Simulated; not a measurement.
# C (Fd-3m): V_C, q = 0, part 2 of 2

One charge state (0) of a vacancy in C (Fd-3m), run in a cell of 54 host atoms with 1 C taken out.

Plane-wave PAW DFT, PBEsol; relaxation and single points of a defect supercell.

So far: Set-up; Relaxation, PBEsol.

## (3) Single point on the relaxed structure

Level of this step: plane-wave PAW DFT, PBEsol; single point of a neutral defect supercell on the structure relaxed with PBEsol; PAW set soft_1.

This run also reports how far each state near the gap is spread.

q0.point/input.yaml reads:

```yaml
crystal:
  checkpoint: "../q0.relax.run"
  host: checkpoint
basis:
  ecutwfc: 420
  xc_grid: 2
hamiltonian:
  xc: pbesol
  pseudopotentials: { kind: paw, paw: { folder: soft_1 }, xc_functional: pbe }
kpoints:
  mp_grid: { grid: [2, 2, 2], shift: [0.5, 0.5, 0.5] }
scf:
  occupations: { method: fixed }
  max_iter: 80
output:
  forces: true
  eigenvalues: true
  charged_corrections:
    epsilon: 5.87
    static_epsilon: 5.87
    defect_position: [0.416667, 0.416667, 0.416667]
  eigenstates: { localisation: true }
  populations: true
  band_densities: [{ bands: [v1, v1] }, { bands: [c1, c1] }]
  write_density: true
  write_potential: true
  volumetric_format: npy
  elf: true
checkpoint:
  read: "../q0.relax.run"
  write: "../q0.point.run"
  compress: false
  write_wavefunctions: false
  write_every: 100000
```

On the command line:

```sh
dft run input.yaml --threads 8 --pin off --max-ram 15073MiB --backend cpu --events-out ev --progress --plain --runs-dir out
```

Numbers of over 12 decimals in the logs are rounded to 6 here.

Output:

```text
[...]
Warning: the atoms were moved onto the symmetric positions of the space group found under crystal.symmetry.tolerance 1.0e-5 (fractional; [...]
Warning: at least one further symmetry operation maps every atom of the structure, as the run holds it, onto an atom to within 2.37e-5 (fractional), and is not used: no operation is sought that the atoms, as the run holds them, miss by more than 2.00e-5, [...]
Warning: checkpoint.read: the run can stay near the saved state's solution: 47 site(s) moved relative to the saved geometry (max |Δs| = 6.038e-6 fractional); [...]
crystal.checkpoint: the structure is that of <dir>, a `relax` run, at its step 6: its result, under pbesol at a charge of 0 e; 53 atoms read, 0 with a starting moment; crystal.structure_sha256 for this input is
[...]
Crystal: 53 atoms, lattice volume = 302.948 Å³
Basis set: ecut = 420 eV, 5961 PW (Γ), exchange–correlation on 108×108×108 points (8 copies of the dense FFT grid, shifted against one another)
Bands: 159, of which v1, the nominal top of the filled ones, is band 106 counted from 1 (105 counted from 0)
Symmetry: 2 space group operations
[...]
k-points: 3 of 8 (time reversal used)
[...]
iter 1 solved again at ethr=8.41e-8 eV; its pass at ethr=3.10e-3 eV (dr2=1.78e-4 eV) is discarded
[...]
SCF iter   3: F=-13067.239366 eV  HF=-13067.239366 eV  |F-HF|=4.82e-9  |Δ(HF+E_count)|=   1.64e-9  Δρ=1.09e-6  dr2=6.23e-9  ethr=8.27e-12  ⟨swp⟩=6.0  Hψ=2225  notcnv=0
SCF 1 converged in 3 iterations: F = -13067.239366 eV  dr2 = 6.23e-9
[...]
SCF converged after 3 iterations
Free energy (F): -13067.239366 eV
[...]
Internal energy: -13067.239366 eV  (E = F + TS)
E sigma→0 (E₀):  -13067.239366 eV
Fermi energy:    14.585256 eV
[...]
--- Forces (eV/Å), atoms counted from 1 ---
  atom   1  C      0.00080561     0.00012039     0.00080561
  atom   2  C      0.00065719    -0.00266421     0.00065719
  [... 9 atoms left out ...]
  atom  12  C      0.00062886     0.00007781    -0.00103511
  [... 3 atoms left out ...]
  atom  16  C      0.00025625    -0.00031389     0.00143265
  [... 7 atoms left out ...]
  atom  24  C      0.00268693     0.00035966    -0.00014338
  [... 2 atoms left out ...]
  atom  27  C      0.00099949     0.00222692     0.00099949
  atom  28  C     -0.00085063     0.00075980    -0.00082683
  [... 2 atoms left out ...]
  atom  31  C      0.00143265    -0.00031389     0.00025625
  atom  32  C      0.00044613    -0.00064726     0.00044613
  [... 6 atoms left out ...]
  atom  39  C     -0.00014338     0.00035966     0.00268693
  [... 3 atoms left out ...]
  atom  43  C     -0.00103511     0.00007781     0.00062886
  atom  44  C     -0.00082683     0.00075980    -0.00085063
  [... 9 atoms left out ...]
  max |Σ_I F_I| component: 2.23e-5 eV/Å
--- Band table (eV) ---
[...]
[... further k-points left out ...]
--- Löwdin populations: 53 sites ---
  site symbol       q [e]
     0      C      3.9846
     1      C      3.9940
  [... 9 atoms left out ...]
    11      C      3.9770
  [... 3 atoms left out ...]
    15      C      3.9770
  [... 7 atoms left out ...]
    23      C      3.9769
  [... 2 atoms left out ...]
    26      C      4.0347
    27      C      4.0361
  [... 2 atoms left out ...]
    30      C      3.9770
    31      C      4.0361
  [... 6 atoms left out ...]
    38      C      3.9769
  [... 3 atoms left out ...]
    42      C      3.9770
    43      C      4.0361
  [... 9 atoms left out ...]
  spilling = 0.003641 (of n_electrons = 212.000000)
--- Band densities, each state counted as filled ---
  window                                       electrons  max residual (eV)  cut levels
  bands: [v1, v1]                               2.000000             3.4e-9           0
  bands: [c1, c1]                               2.000000             1.6e-4           1
```

Elapsed: 5 s, on 8 threads of Intel Xeon Platinum 8375C at 2.90GHz (Ice Lake), shared host; peak memory 1 GiB.

In the SCF lines HF is the Harris–Foulkes energy and dr2 the Hartree energy of the density residual, in eV; the loop may stop once dr2 is under the threshold and the program's other checks hold. Hψ counts applications of the Hamiltonian.

From eigenstates.tsv, first k-point; energies on the run's zero. The participation number counts the atoms that a state is spread over, of 53; bands count from 0.

| spin | band | energy (eV) | occupation | participation | largest share on | share |
| --- | --- | --- | --- | --- | --- | --- |
| both | 100 | 11.163 | 2.00 | 46.9 | C34 | 0.03 |
| both | 101 | 11.163 | 2.00 | 46.9 | C46 | 0.03 |
| both | 102 | 11.558 | 2.00 | 44.7 | C52 | 0.04 |
| both | 103 | 12.358 | 2.00 | 44.9 | C52 | 0.03 |
| both | 104 | 12.359 | 2.00 | 44.9 | C52 | 0.03 |
| both | 105 | 14.585 | 2.00 | 4.6 | C27 | 0.45 |
| both | 106 | 15.157 | 0.00 | 5.7 | C28 | 0.29 |
| both | 107 | 15.157 | 0.00 | 5.7 | C32 | 0.38 |
| both | 108 | 17.764 | 0.00 | 50.3 | C41 | 0.03 |
| both | 109 | 17.764 | 0.00 | 50.3 | C18 | 0.03 |
| both | 110 | 17.910 | 0.00 | 51.1 | C1 | 0.03 |

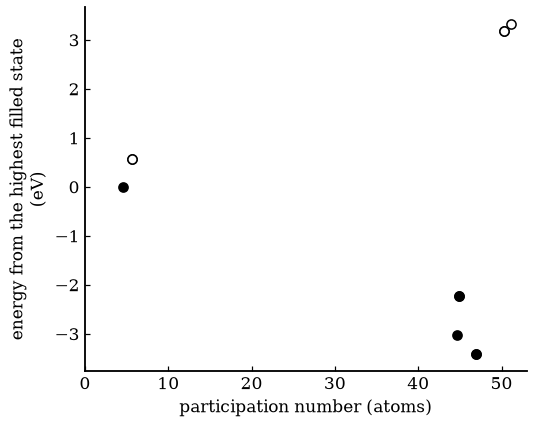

States next to the filling edge at the first k-point: energy against spread. Filled marks are occupied, open marks empty.

Under PBEsol at the first k-point of a 2×2×2 shifted mesh, the highest filled state is spread over 5 of 53 atoms, and the lowest empty one, 0.57 eV above it, is spread over 6 of 53 atoms.

Löwdin populations of the atoms near the centre, and their excess over far atoms of the same element, which can also hold differences between inequivalent host sites (the log counts sites from 0):

| atom | distance from the centre (Å) | electrons | excess |
| --- | --- | --- | --- |
| C44 | 1.65 | 4.036 | 0.052 |
| C28 | 1.65 | 4.036 | 0.052 |
| C32 | 1.66 | 4.036 | 0.052 |
| C27 | 1.67 | 4.035 | 0.050 |
| C39 | 2.49 | 3.977 | -0.008 |
| C43 | 2.49 | 3.977 | -0.008 |
| C24 | 2.49 | 3.977 | -0.008 |
| C31 | 2.49 | 3.977 | -0.008 |

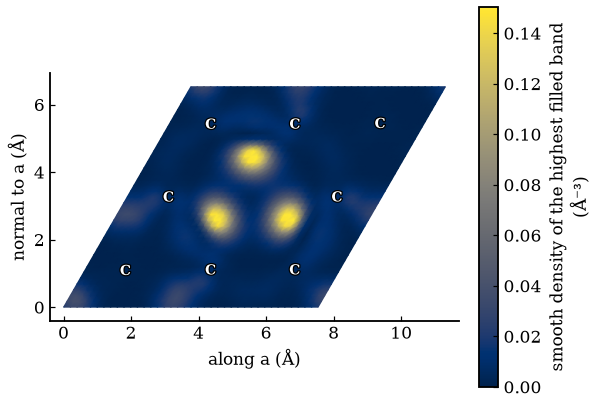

Smooth density of the highest filled band in the ac plane at fractional y = 0.417, through the centre, with atoms of C within 0.45 Å of it.

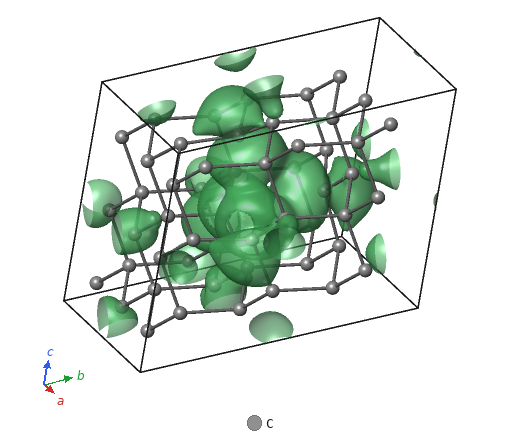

Surface of smooth density of the highest filled band = 0.015 Å⁻³, which holds about 70 % of the integral of its size.

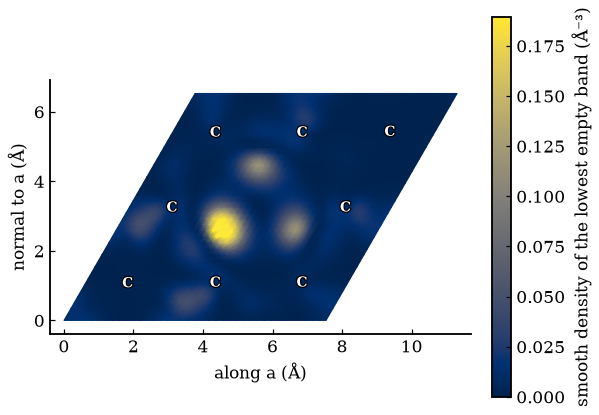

Smooth density of the lowest empty band in the ac plane at fractional y = 0.417, through the centre, with atoms of C within 0.45 Å of it.

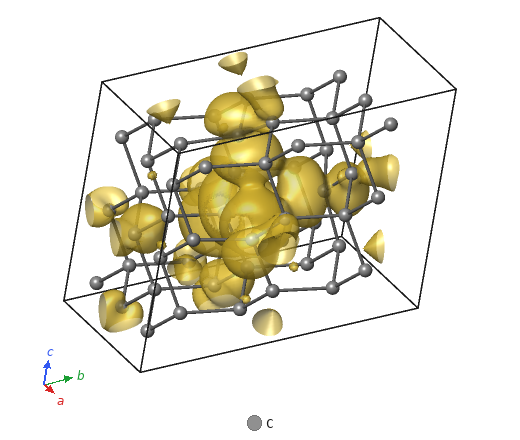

Surface of smooth density of the lowest empty band = 0.016 Å⁻³, which holds about 70 % of the integral of its size.

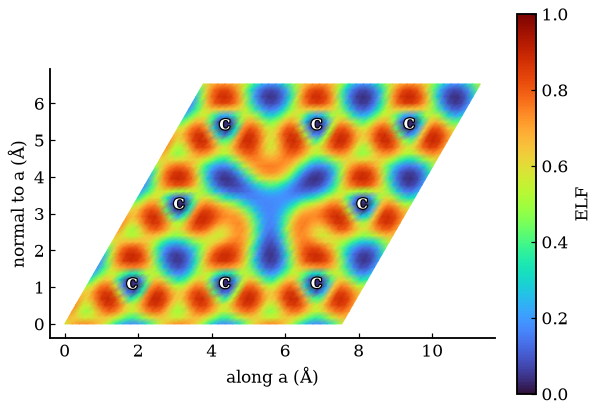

ELF in the ac plane at fractional y = 0.417, through the centre, with atoms of C within 0.45 Å of it. It is the smooth field of the valence electrons, not physical close to the nuclei.

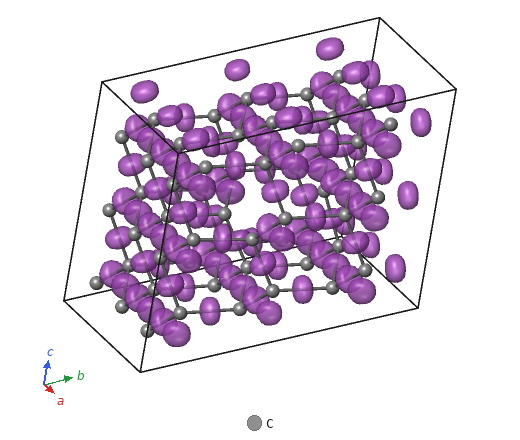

Surface of ELF = 0.85.

From the caveats of place-levels on the PBEsol run of this state at a 2×2×2 shifted mesh, each cut to its opening words:

- charge 0: its alignment with the host at atomic sites is doubtful: the mean over the far sites moves by -0.1468 eV from their farther parts to their nearer, more than [...]

## (4) Outcome

- charge: 0
- total moment: none, the run has no spin polarisation
- energy gained in the first finished relaxation of this state as set up: 3.57 eV, from the randomly displaced start
- largest displacement from the ideal sites: 0.13 Å
- atoms nearest to the centre: C 1.65, C 1.65, C 1.66, C 1.67, C 2.49, C 2.49, C 2.49, C 2.49, C 2.49, C 2.49, C 2.49, C 2.49, C 2.49, C 2.50 Å
- highest filled state at the first k-point: spread over 5 of 53 atoms
- lowest empty state at the first k-point: 0.57 eV above it, spread over 6 of 53 atoms

What this shows: At charge 0 the cell relaxes by 3.57 eV from its start (a figure that depends in part on that start) in its first finished relaxation; after the last one (PBEsol) atoms stand up to 0.13 Å from the ideal sites; at the first k-point the highest filled state is spread over 5 of 53 atoms and the lowest empty one lies 0.57 eV above it. place-levels (PBEsol) holds charge 0 at 0 μB (lowest) and 2 μB (0.43 eV over the lowest), and puts (+1/0) at 0.58 eV and (0/−1) at 2.32 eV above the valence top, with a gap of 4.03 eV. The energy fell by 3.567 eV from the randomly displaced start; against the sites as typed, C27 ends farthest off, by 0.13 Å, once the mean shift is taken out. What this leaves open: the images are only 7.5 Å apart; PBEsol makes the gap too small and tends to spread out bound carriers.

[Logs are printed without paths, hosts, clocks, repeated set-up lines and the standing remarks that a program may print on its own settings, such as how far it seeks lower states.]

[Hosts, paths, dates, database ids (printed as entryN), source tags and the programs' standing remarks are cut or masked in the printed files.]

[A defect's name tells the site on which it was built; relaxed atoms can leave that site.]

[For some hosts the program warned that the k-mesh of the response run may be too coarse for force constants and the static dielectric constant; such warnings are not shown here.]
